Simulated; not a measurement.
## TaO₂F₂ (charge −1): single-point calculation

System: TaO₂F₂, charge −1.
Method: RKS SPW92/ANO-RCC-VTZP.

Some settings of this run were made unusual or wrong on purpose. The geometry comes from this level: PBE-D4/def2-SVPD. Figures and captions count atoms from 1; the log counts them from 0 in places.

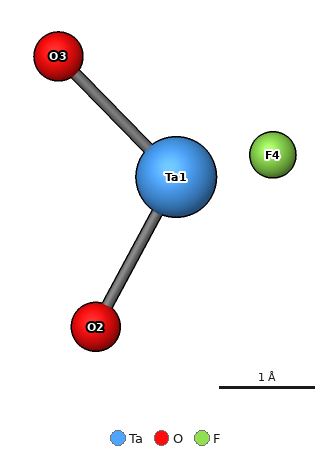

Fig. 1: The structure (ball-and-stick view, seen at a tilt; atoms are numbered from 1 in the order of the input). Sticks mark near contacts. Bond lengths as drawn: F–Ta 0.07 Å and O–Ta 1.78 to 1.80 Å.

The input
```yaml
crystal:
  periodic: [false, false, false]
  atoms:
    - {symbol: Ta, position_ang: [-0.000629, -0.018667, -0.016239]}
    - {symbol: O, position_ang: [0.036491, 0.028086, 1.780297]}
    - {symbol: O, position_ang: [1.681128, -0.007678, -0.590956]}
    - {symbol: F, position_ang: [-0.877643, 1.585196, -0.577455]}
    - {symbol: F, position_ang: [0.049371, -0.018667, 0.033761]}
basis:
  gaussian: {orbitals: ANO-RCC-VTZP}
total_charge: -1
hamiltonian: {xc: {name: SPW92}}
scf: {lower_state_search: full}
output: {forces: true}
```

Run on 4 threads of AMD EPYC, 23 GiB of memory available, shared host.

Run as:
```bash
dft run in.yaml --threads 4 --pin off --events-out ev --progress --plain --max-ram 3916MiB
```

The program's output
```
Functional definition: SPW92
  name "SPW92"
  cite "Dirac, Proc. Camb. Phil. Soc. 26, 376 (1930) doi:10.1017/S0305004100016108"
  cite "Slater, Phys. Rev. 81, 385 (1951) doi:10.1103/PhysRev.81.385"
  cite "Perdew & Wang, Phys. Rev. B 45, 13244 (1992) doi:10.1103/PhysRevB.45.13244"
  exchange = slater_x
  correlation = pw_c
1798 factors; their error is unknown
mean field evaluation 1: about -364003.6638 eV, gradient 1.1e3 eV
mean field evaluation 2: about -363772.1824 eV, gradient 1.2e3 eV
mean field evaluation 4: about -364145.3242 eV, gradient 2.8e2 eV
mean field evaluation 8: about -364290.3603 eV, gradient 5.2e1 eV
mean field evaluation 16: about -364297.4885 eV, gradient 3.4e1 eV
mean field evaluation 32: about -363995.4883 eV, gradient 1.1e3 eV
mean field evaluation 64: about -364297.4579 eV, gradient 7.9e-5 eV
a density is far from that of the atoms, so the factors are made again for it
2179 factors; integrals over basis functions are off by at most 2.1e-4 eV
mean field -364297.45783699 eV, -13387.6846458238 hartree, gradient 2.5e-5 eV, S^2 0.000000; 0 other end points of the search recorded, 0 dependent functions left out
the calculation of the forces begins
reference -364297.45787889 eV, -13387.6846473635 hartree; 54, 54 occupied and 170, 170 virtual orbitals, 2179 factors
Total energy: -364297.45787889 eV, -13387.6846473635 hartree
Relativity: scalar
Atom 0 at    -0.000629    -0.018667    -0.016239 Å, force -1064205.013514    -2.750369 -1064529.077352 eV/Å
Atom 1 at     0.036491     0.028086     1.780297 Å, force    12.017494     1.761341   -26.909075 eV/Å
Atom 2 at     1.681128    -0.007678    -0.590956 Å, force   -11.878459     2.181929     7.582217 eV/Å
Atom 3 at    -0.877643     1.585196    -0.577455 Å, force     3.863918    -3.185828     3.100428 eV/Å
Atom 4 at     0.049371    -0.018667     0.033761 Å, force 1064201.010562     1.992927 1064545.303782 eV/Å
Dipole moment:    -0.735251    -0.660741    -0.473548 e Å
```

What the run reported

```json
{"quantity": "outcome", "value": "converged"}
{"quantity": "total energy", "value": "−364297.4579 eV"}
{"quantity": "SCF solution under orbital rotations", "value": "stable"}
{"quantity": "largest force (length of the vector)", "value": "1505250.974 eV/Å"}
{"quantity": "wall time", "value": "40 s (CPU time 2.4 min)"}
{"quantity": "peak memory", "value": "1.3 GiB"}
```

Diagnosis

A setting was made wrong on purpose: two atoms are placed far too close. The run converged all the same; its numbers are those of the faulty input and shouldn't be used.
